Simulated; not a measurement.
Al2Ru: geometry relaxation

Al2Ru (6 atoms in the cell), computed with DFT LDA, scalar-relativistic, plane waves, PAW, no spin polarisation.

The structure derives from a Materials Project entry. It belongs to a series of runs on one base structure; here: cell and atoms relaxed tightly for response. Figures and captions count atoms from 1; the log counts them from 0 in places.

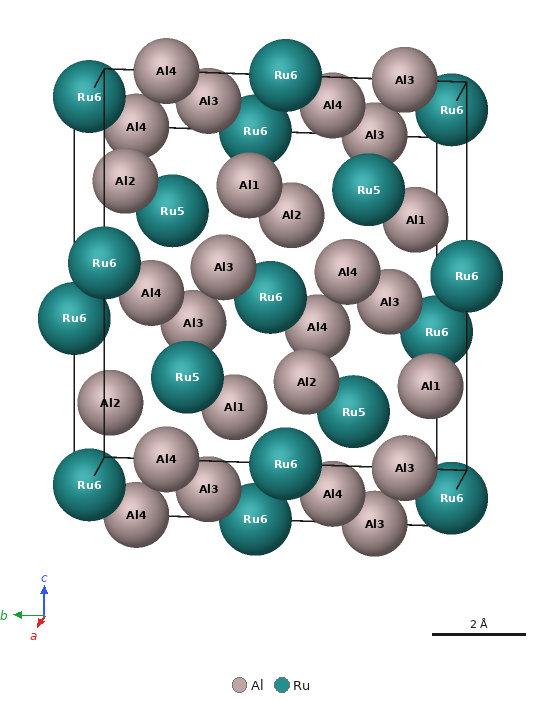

Fig. 1: The structure as given in the input (spheres-only view of the cell 4 times as large as that of the calculation, set on its symmetry axes, seen at an oblique angle; atoms are numbered from 1 in the order of the input). An atom can appear more than once, as a periodic image.

### Summary

- outcome: converged
- space group (tolerance 0.01 Å): Fddd (70)
- electrons treated: 44
- free energy: −13572.3358 eV
- Fermi energy: 14.418 eV
- gap on the k-point mesh: 0.07 eV
- pressure: 0.00 GPa
- final volume: 80.32 Å³
- largest force (length of the vector) at the end: under 0.001 eV/Å
- final cell: a = 5.882 Å, b = 4.936 Å, c = 4.594 Å, α = 76.12°, β = 54.57°, γ = 49.31°
- hardware: 4 threads of Intel Xeon (Granite Rapids), 192 GiB of memory available, shared host
- wall time: 14 s (CPU time 54 s)
- peak memory: 0.8 GiB

### The input
```yaml
crystal:
  lattice:
    - [0.0, 3.9579801693, 4.350953698]
    - [2.3323611132, 0.0, 4.350953698]
    - [2.3323611132, 3.9579801693, 0.0]
  atoms:
    - { symbol: Al, position: [0.0788601564, 0.4211398436, 0.0788601564] }
    - { symbol: Al, position: [0.4211398436, 0.0788601564, 0.4211398436] }
    - { symbol: Al, position: [0.1711398436, 0.8288601564, 0.1711398436] }
    - { symbol: Al, position: [0.8288601564, 0.1711398436, 0.8288601564] }
    - { symbol: Ru, position: [0.75, 0.75, 0.75] }
    - { symbol: Ru, position: [0.5, 0.5, 0.5] }
basis:
  ecutwfc: 420
kpoints:
  mp_grid: { grid: [12, 12, 12] }
hamiltonian:
  xc: lda
scf:
  occupations: { method: gaussian, width: 0.01 }
output:
  forces: true
  stress: true
  eigenvalues: true
relax:
  adjacent_minimum: "off"
  f_tol: 0.001
  max_steps: 60
  cell: { stress_tol: 0.01 }
```

Launch command:
```bash
dft run input.yaml --threads 4 --pin off --max-ram 12288MiB --backend cpu --events-out ev --progress --plain --runs-dir out
```

### What the program printed
```
Engine: dft, x86_64-unknown-linux-gnu
Pseudopotentials: kind: paw
Pseudopotential: Al, paw, valence charge 3, recommended cutoff 420 eV (normal), Al.paw
Pseudopotential: Ru, paw, valence charge 16, recommended cutoff 420 eV (normal), Ru.paw
Functional definition: SPW92
  exchange = slater_x
  correlation = pw_c
Crystal: 6 atoms, lattice volume = 80.331 Å³
Basis set: ecut = 420 eV, 1597 PW (Γ)
Bands: 28, of which v1, the nominal top of the filled ones, is band 22 counted from 1 (21 counted from 0)
Symmetry: 8 space group operations
Space group: Fddd (ITA 70), of the structure as read, at distance tolerance 4.3e-5 Å
k-points: 280 of 1728
Non-local potential: Al, projectors of the file, l = 0: 2, l = 1: 2, l = 2: 1
Non-local potential: Ru, projectors of the file, l = 0: 3, l = 1: 2, l = 2: 2, l = 3: 1
PAW form: soft (Blöchl's): semilocal exchange-correlation on the pseudo side does not see the compensation charge
PAW frozen core: Al, regenerated for the run's functional, and the local potential with it (the file was generated under x = pbe(κ = 0.804, μ = 0.2195149727645171), c = pbe(β = 0.06672455060314922))
PAW frozen core: Ru, regenerated for the run's functional, and the local potential with it (the file was generated under x = pbe(κ = 0.804, μ = 0.2195149727645171), c = pbe(β = 0.06672455060314922))
PAW one-centre angular grid: Al, 110 points (default); XC on 64 Gauss nodes
PAW one-centre angular grid: Ru, 590 points (default); XC on 64 Gauss nodes
Initial density: superposition of atomic densities (neutral atoms: chi_scale 0, normalization atom), corrected by the library's trained network
Initial wavefunctions: pseudopotential atomic-orbital guess
Functional: x = slater, c = lda
SCF iter   1: F=—  HF=-13572.339992 eV  |F-HF|=—  |Δ(HF+E_count)|=         —  Δρ=6.35e-3  dr2=2.58e-2  ethr=1.77e-3  ⟨swp⟩=7.2  Hψ=37370  notcnv=0
preconditioner: auto → none  [insulator: Δε(μ)=0.137 eV  Ē_g=6.668 eV  σ=0.010 eV  W_gap=1.00  n_scr=16 (ndim 8)  ℏωp=21.9 eV  f_vac=0.000  D(μ)=0.00/eV (n_scr^D=0)  ε∞_Penn≈11.8]
SCF iter   2: F=—  HF=-13572.336034 eV  |F-HF|=—  |Δ(HF+E_count)|=   3.96e-3  Δρ=2.53e-3  dr2=2.16e-3  ethr=5.87e-5  ⟨swp⟩=2.6  Hψ=13978  notcnv=0  defer=404
SCF iter   3: F=—  HF=-13572.335789 eV  |F-HF|=—  |Δ(HF+E_count)|=   2.46e-4  Δρ=5.44e-4  dr2=8.22e-5  ethr=4.91e-6  ⟨swp⟩=2.5  Hψ=11336  notcnv=0  defer=404
SCF iter   4: F=—  HF=-13572.335792 eV  |F-HF|=—  |Δ(HF+E_count)|=   3.87e-6  Δρ=4.60e-5  dr2=1.46e-6  ethr=1.87e-7  ⟨swp⟩=2.3  Hψ=11757  notcnv=0  defer=404
iter 5 did not close the SCF: its close was put off for the readings that it lacked (scf_convergence_deferred on its scf_iter line)
SCF iter   5: F=-13572.335792 eV  HF=-13572.335792 eV  |F-HF|=2.15e-8  |Δ(HF+E_count)|=   8.71e-8  Δρ=9.46e-6  dr2=5.18e-8  ethr=3.31e-9  ⟨swp⟩=2.1  Hψ=11372  notcnv=0  defer=404
SCF iter   6: F=-13572.335792 eV  HF=-13572.335792 eV  |F-HF|=6.18e-11  |Δ(HF+E_count)|=   9.60e-9  Δρ=1.54e-6  dr2=7.94e-10  ethr=1.18e-10  ⟨swp⟩=6.0  Hψ=32180  notcnv=0
SCF 1 converged in 6 iterations: F = -13572.335792 eV  dr2 = 7.94e-10
  greatest PAW one-centre occupation: 0.999 electrons in one spin orbital (limit 2), on the Ru atom at site 5 (counted from 0), in its partial waves of l = 0
relax step   1: F+E_penalty+E_count = -13572.33579229 eV  Δ(F+E_penalty+E_count) = +0.000e0 eV  max|allowed force component| = 2.803e-4 eV/Å  Δτ_max = 0.0000 Å  P = -0.015 GPa  Ω = 80.331 Å³  (6 SCF iters, dr2 threshold 1.00e-7 eV, accepted)
Crystal: 6 atoms, lattice volume = 80.324 Å³
Initial density: handed on by an earlier stage of this run
Initial wavefunctions: those handed on with the density
iter 1 solved again at ethr=6.59e-10 eV; its pass at ethr=3.10e-3 eV (dr2=2.90e-7 eV) is discarded
SCF iter   1: F=—  HF=-13572.335795 eV  |F-HF|=—  |Δ(HF+E_count)|=         —  Δρ=1.50e-5  dr2=3.00e-7  ethr=6.59e-10  ⟨swp⟩=2.1  Hψ=39473  notcnv=0
preconditioner: auto → none  [insulator: Δε(μ)=0.073 eV  Ē_g=6.671 eV  σ=0.010 eV  W_gap=1.00  n_scr=16 (ndim 8)  ℏωp=21.9 eV  f_vac=0.000  D(μ)=0.00/eV (n_scr^D=0)  ε∞_Penn≈11.8]
SCF iter   2: F=—  HF=-13572.335795 eV  |F-HF|=—  |Δ(HF+E_count)|=   5.32e-8  Δρ=3.71e-6  dr2=1.08e-8  ethr=6.59e-10  ⟨swp⟩=2.4  Hψ=10039  notcnv=0
iter 3 did not close the SCF: its close was put off for the readings that it lacked (scf_convergence_deferred on its scf_iter line)
SCF iter   3: F=-13572.335795 eV  HF=-13572.335795 eV  |F-HF|=5.75e-10  |Δ(HF+E_count)|=   3.90e-9  Δρ=9.61e-7  dr2=6.75e-10  ethr=2.45e-11  ⟨swp⟩=2.3  Hψ=11623  notcnv=0
iter 4 did not close the SCF: its close was put off for the readings that it lacked (scf_convergence_deferred on its scf_iter line)
SCF iter   4: F=-13572.335795 eV  HF=-13572.335795 eV  |F-HF|=1.09e-11  |Δ(HF+E_count)|=  2.44e-10  Δρ=1.55e-7  dr2=1.40e-11  ethr=1.53e-12  ⟨swp⟩=2.1  Hψ=10731  notcnv=0
iter 5 did not close the SCF: its close was put off for the readings that it lacked (scf_convergence_deferred on its scf_iter line)
SCF iter   5: F=-13572.335795 eV  HF=-13572.335795 eV  |F-HF|=5.46e-12  |Δ(HF+E_count)|=    0.00e0  Δρ=2.18e-8  dr2=1.91e-13  ethr=1.00e-12  ⟨swp⟩=1.0  Hψ=7840  notcnv=0
iter 6 did not close the SCF: its close was put off for the readings that it lacked (scf_convergence_deferred on its scf_iter line)
SCF iter   6: F=-13572.335795 eV  HF=-13572.335795 eV  |F-HF|=3.64e-12  |Δ(HF+E_count)|=  3.64e-12  Δρ=7.11e-9  dr2=1.01e-14  ethr=1.00e-12  ⟨swp⟩=1.0  Hψ=7840  notcnv=0
SCF iter   7: F=-13572.335795 eV  HF=-13572.335795 eV  |F-HF|=1.82e-12  |Δ(HF+E_count)|=  3.64e-12  Δρ=2.54e-9  dr2=3.23e-15  ethr=1.00e-12  ⟨swp⟩=1.9  Hψ=17291  notcnv=0
SCF 2 converged in 7 iterations: F = -13572.335795 eV  dr2 = 3.23e-15
relax step   2: F+E_penalty+E_count = -13572.33579501 eV  Δ(F+E_penalty+E_count) = -2.723e-6 eV  max|allowed force component| = 2.036e-4 eV/Å  Δτ_max = 0.0000 Å  P = +0.002 GPa  Ω = 80.324 Å³  energy of the carried Pulay correction = +2.351e-6 eV  (7 SCF iters, dr2 threshold 9.85e-10 eV, accepted)
Initial wavefunctions: pseudopotential atomic-orbital guess (no wavefunctions were taken with the density)
iter 1 solved again at ethr=1.20e-7 eV; its pass at ethr=3.10e-3 eV (dr2=5.27e-5 eV) is discarded
SCF iter   1: F=—  HF=-13572.335794 eV  |F-HF|=—  |Δ(HF+E_count)|=         —  Δρ=2.39e-7  dr2=8.38e-12  ethr=1.20e-7  ⟨swp⟩=3.0  Hψ=57966  notcnv=0
eigensolver tolerance schedule: the retry pair's looser diagonalisation over-reported the residual by 6297653.99 of it (diagonalisation noise at an unbounded share of the residual, at the tolerance the schedule requests for it); recorded, not acted on — ethr = c·dr2/N_el stays at c = 1.0e-1
SCF iter   2: F=—  HF=-13572.335793 eV  |F-HF|=—  |Δ(HF+E_count)|=   6.11e-7  Δρ=1.20e-7  dr2=2.33e-12  ethr=1.00e-12  ⟨swp⟩=3.0  Hψ=18191  notcnv=0
iter 3 did not close the SCF: its close was put off for the readings that it lacked (scf_convergence_deferred on its scf_iter line)
SCF iter   3: F=-13572.335793 eV  HF=-13572.335793 eV  |F-HF|=0.00e0  |Δ(HF+E_count)|=  3.64e-12  Δρ=7.83e-8  dr2=9.47e-13  ethr=1.00e-12  ⟨swp⟩=1.0  Hψ=7840  notcnv=0
iter 4 did not close the SCF: its close was put off for the readings that it lacked (scf_convergence_deferred on its scf_iter line)
SCF iter   4: F=-13572.335793 eV  HF=-13572.335793 eV  |F-HF|=9.09e-12  |Δ(HF+E_count)|=  5.46e-12  Δρ=4.44e-9  dr2=6.40e-15  ethr=1.00e-12  ⟨swp⟩=1.0  Hψ=7840  notcnv=0
iter 5 did not close the SCF: its close was put off for the readings that it lacked (scf_convergence_deferred on its scf_iter line)
SCF iter   5: F=-13572.335793 eV  HF=-13572.335793 eV  |F-HF|=0.00e0  |Δ(HF+E_count)|=  5.46e-12  Δρ=2.60e-9  dr2=1.01e-15  ethr=1.00e-12  ⟨swp⟩=1.0  Hψ=7840  notcnv=0
iter 6 did not close the SCF: its close was put off for the readings that it lacked (scf_convergence_deferred on its scf_iter line)
SCF iter   6: F=-13572.335793 eV  HF=-13572.335793 eV  |F-HF|=1.82e-12  |Δ(HF+E_count)|=  1.82e-12  Δρ=2.22e-9  dr2=7.88e-16  ethr=1.00e-12  ⟨swp⟩=1.0  Hψ=7840  notcnv=0
SCF iter   7: F=-13572.335793 eV  HF=-13572.335793 eV  |F-HF|=3.64e-12  |Δ(HF+E_count)|=  3.64e-12  Δρ=1.47e-9  dr2=3.41e-16  ethr=1.00e-12  ⟨swp⟩=2.0  Hψ=17570  notcnv=0
SCF 3 converged in 7 iterations: F = -13572.335793 eV  dr2 = 3.41e-16
relax step   3: F+E_penalty+E_count = -13572.33579337 eV  Δ(F+E_penalty+E_count) = +1.644e-6 eV  max|allowed force component| = 2.033e-4 eV/Å  Δτ_max = 0.0000 Å  P = +0.002 GPa  Ω = 80.324 Å³  stress off target by 2.84e-3 GPa  SCF on the basis re-selected at this cell (its energy is not comparable with the rows above)  (7 SCF iters)
```

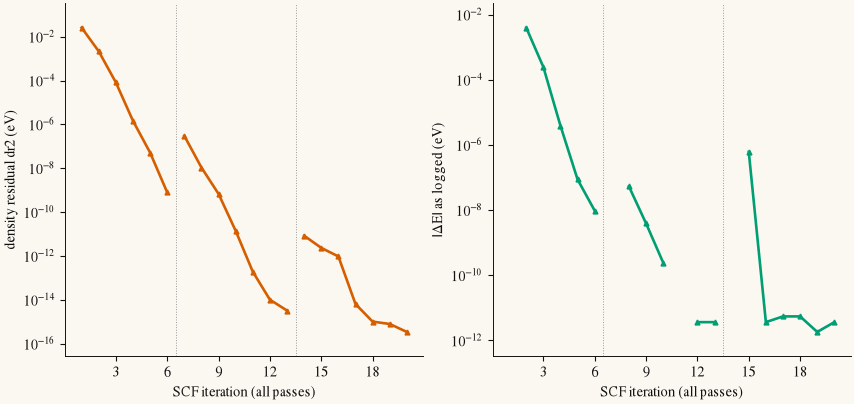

Fig. 2: Convergence of the self-consistent field: density residual dr2 and size of the energy change against the SCF iteration. The dotted lines part the SCF passes of the relaxation: geometry steps, rejected trials and re-solves on a re-selected basis. The passes take 6, 7 and 7 iterations.

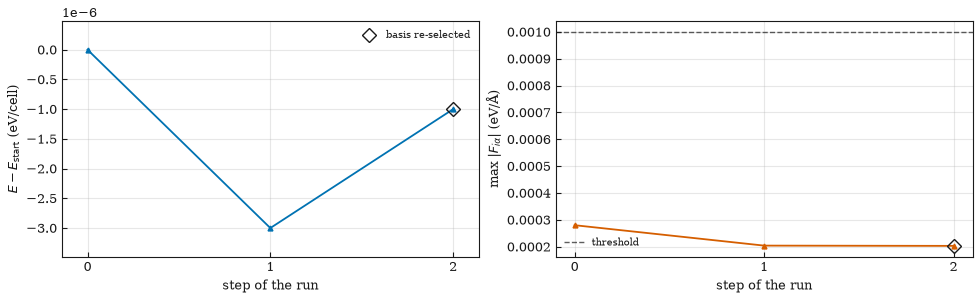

Fig. 3: Progress of the relaxation, step by step (the first geometry is step 0 here and step 1 in the log). After 1 geometry step the energy has fallen by next to nothing (0.0 meV per cell of the calculation). The largest force component goes from 0.00028 to 0.0002 eV/Å. Pressure: −0.02 GPa at the start and 0.00 GPa at the end. No atom moves by more than 0.005 Å. The lattice vectors keep their values. The space group stays Fddd (No. 70). A last SCF at the same geometry on a re-selected plane-wave basis shifts the energy by +0.0 meV per cell of the calculation.

```
basis re-selected at this cell: Δ(F+E_penalty+E_count) = +1.644e-6 eV, ΔP = -0.000 GPa vs the last step (what re-selecting the basis moved, of the pressure what is left beyond the Pulay correction that the steps carried, after the strain that the cell walked since its last selection, with what the two solves' SCF thresholds leave and, on support functions, any second-order correction that the steps lacked; it is no measure of the basis error at this ecutwfc). This SCF's stress stands 2.84e-3 GPa from its target on what of the cell is left free (relax.cell.stress_tol is 1.00e-2 GPa) and its largest allowed force component is 2.03e-4 eV/Å (relax.f_tol is 1.00e-3 eV/Å): within both
SCF converged after 7 iterations
Free energy (F): -13572.335793 eV
Harris-Foulkes:  -13572.335793 eV  (|F-HF|=3.64e-12)
Internal energy: -13572.335793 eV  (E = F + TS)
E sigma→0 (E₀):  -13572.335793 eV
Fermi energy:    14.417935 eV
--- Per-component energies (eV) ---
  E_band       = -279.868434
  E_kinetic    = 1137.526446
  E_local      = -4171.341400  (includes V_loc(G=0)·N_el)
  E_nonlocal   = 742.839397
  E_hartree    = 1541.686147
  E_xc         = -543.378733
  E_vxc        = -603.878293  (∫ρ·V_xc dr)
  E_paw        = -8458.393628  (= ΣΔE_a)
  E_vpaw       = -468.386411  (= ΣTr[D̂ρ^β])
  E_aug_tail   = -0.000466  (compensation charges beyond the density's cutoff)
  E_ewald      = -3822.639791
  E_core_change = 1.366236  (= ΣΔE_core)
  E_smearing   = -0.000000  (= −TS)
  E_closure    = -0.000000  (closes the sum)
  Σ components = -13572.335793   (vs F -13572.335793, Δ=0.00e0)
--- Forces (eV/Å), atoms counted from 1 ---
  atom   1  Al     0.00000000     0.00020333     0.00000000
  atom   2  Al    -0.00000000    -0.00020333     0.00000000
  atom   3  Al    -0.00000000    -0.00020333    -0.00000000
  atom   4  Al     0.00000000     0.00020333    -0.00000000
  atom   5  Ru     0.00000000    -0.00000000     0.00000000
  atom   6  Ru    -0.00000000     0.00000000    -0.00000000
  max |Σ_I F_I| component: 0.00e0 eV/Å
--- Stress (GPa, compression-positive) ---
        0.002201      -0.000000       0.000000
       -0.000000       0.002836       0.000000
        0.000000       0.000000       0.000478
  P = ⅓ Tr σ = 0.0018 GPa (0.018 kbar)
--- Band table (eV; the first three rows and the last of 280) ---
  k-point 0: bands = ["-58.0813", "-58.0667", "-28.2872", "-28.2010", "-28.1918", "-28.1477", "-28.1350", "-28.1258", "3.1705", "8.0007", "9.5984", "9.6584", "10.1394", "10.6176", "10.8187", "10.8222", "10.9933", "11.3834", "12.3178", "13.0913", "13.1324", "14.3818", "16.0890", "16.7212", "16.7948", "17.0386", "17.2228", "17.8804"]
  k-point 1: bands = ["-58.0811", "-58.0669", "-28.2864", "-28.2044", "-28.1893", "-28.1478", "-28.1350", "-28.1258", "3.2545", "8.0068", "9.3091", "9.7096", "9.9014", "10.7818", "10.8367", "10.9420", "11.1886", "11.3817", "12.2533", "13.0441", "13.1395", "13.9991", "16.1175", "16.1847", "16.7835", "16.9948", "17.1544", "18.1212"]
  k-point 2: bands = ["-58.0805", "-58.0674", "-28.2842", "-28.2106", "-28.1859", "-28.1479", "-28.1352", "-28.1260", "3.5038", "7.9996", "8.8388", "9.4742", "9.8628", "10.7859", "10.8332", "11.1787", "11.2900", "11.7513", "12.1674", "12.8670", "13.0702", "13.3783", "15.4849", "16.1558", "16.5829", "16.7156", "17.5656", "18.3519"]
  k-point 279: bands = ["-58.0739", "-58.0739", "-28.2412", "-28.2412", "-28.1828", "-28.1828", "-28.1223", "-28.1223", "5.1348", "5.1348", "9.0620", "9.0620", "10.5285", "10.5285", "10.7622", "10.7622", "11.9752", "11.9752", "12.7359", "12.7359", "13.0156", "13.0156", "16.6915", "16.6915", "16.9025", "16.9025", "18.0702", "18.0702"]
--- Relaxed structure (2 steps of the walk, 2 accepted, 1 SCFs on fresh bases) ---
  F+E_penalty+E_count = -13572.33579337 eV   max|allowed force component| = 2.033e-4 eV/Å   (the final SCF, on the basis selected at the relaxed cell)
  cell:  # Å, volume = 80.3240 Å³
    - [-7.5928529651121435e-34, 3.9579372847956056, 4.350799778483124]
    - [2.332262955160057, -1.116117579082574e-20, 4.350799778483124]
    - [2.332262955160057, 3.9579372847956056, -1.0153110217299416e-20]
  atoms:
    - { symbol: Al, position: [0.07886286260648764, 0.42113713739351233, 0.07886286260648764] }
    - { symbol: Al, position: [0.42113713739351233, 0.07886286260648762, 0.42113713739351233] }
    - { symbol: Al, position: [0.17113713739351238, 0.8288628626064876, 0.17113713739351238] }
    - { symbol: Al, position: [0.8288628626064876, 0.17113713739351233, 0.8288628626064876] }
    - { symbol: Ru, position: [0.75, 0.75, 0.7499999999999998] }
    - { symbol: Ru, position: [0.5, 0.4999999999999999, 0.5] }
```

### Trajectory as extended XYZ (Å, eV, eV/Å), 3 frames, from step=1 to step=3
```
6
Lattice="0.0000 3.9580 4.3510 2.3324 0.0000 4.3510 2.3324 3.9580 0.0000" Properties=species:S:1:pos:R:3:forces:R:3 step=1 energy=-13572.33579 pressure_GPa=-0.02
Al    1.1662    0.6243    2.1755    0.0000   0.0003   0.0000
Al    1.1662    3.3337    2.1755    0.0000  -0.0003   0.0000
Al    2.3324    1.3547    4.3510    0.0000  -0.0003   0.0000
Al    2.3324    6.5612    4.3510    0.0000   0.0003   0.0000
Ru    3.4985    5.9370    6.5264    0.0000   0.0000   0.0000
Ru    2.3324    3.9580    4.3510    0.0000   0.0000   0.0000
6
Lattice="0.0000 3.9579 4.3508 2.3323 0.0000 4.3508 2.3323 3.9579 0.0000" Properties=species:S:1:pos:R:3:forces:R:3 step=2 energy=-13572.33580 pressure_GPa=0.00
Al    1.1661    0.6243    2.1754    0.0000   0.0002   0.0000
Al    1.1661    3.3337    2.1754    0.0000  -0.0002   0.0000
Al    2.3323    1.3547    4.3508    0.0000  -0.0002   0.0000
Al    2.3323    6.5612    4.3508    0.0000   0.0002   0.0000
Ru    3.4984    5.9369    6.5262    0.0000   0.0000   0.0000
Ru    2.3323    3.9579    4.3508    0.0000   0.0000   0.0000
6
Lattice="0.0000 3.9579 4.3508 2.3323 0.0000 4.3508 2.3323 3.9579 0.0000" Properties=species:S:1:pos:R:3:forces:R:3 step=3 energy=-13572.33579 pressure_GPa=0.00
Al    1.1661    0.6243    2.1754    0.0000   0.0002   0.0000
Al    1.1661    3.3337    2.1754    0.0000  -0.0002   0.0000
Al    2.3323    1.3547    4.3508    0.0000  -0.0002   0.0000
Al    2.3323    6.5612    4.3508    0.0000   0.0002   0.0000
Ru    3.4984    5.9369    6.5262    0.0000   0.0000   0.0000
Ru    2.3323    3.9579    4.3508    0.0000   0.0000   0.0000
```

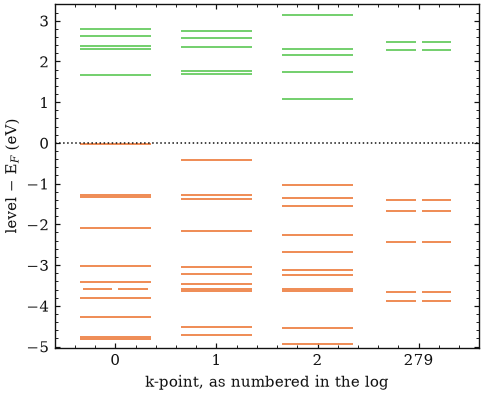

Fig. 4: Kohn–Sham levels near the Fermi level (dotted) at the few k-points that the log prints; levels within 0.02 eV of each other stand side by side. Among these points the highest filled and lowest empty levels are 1.10 eV apart; the gap on the full mesh, 0.07 eV, has an edge at a point that isn't printed.
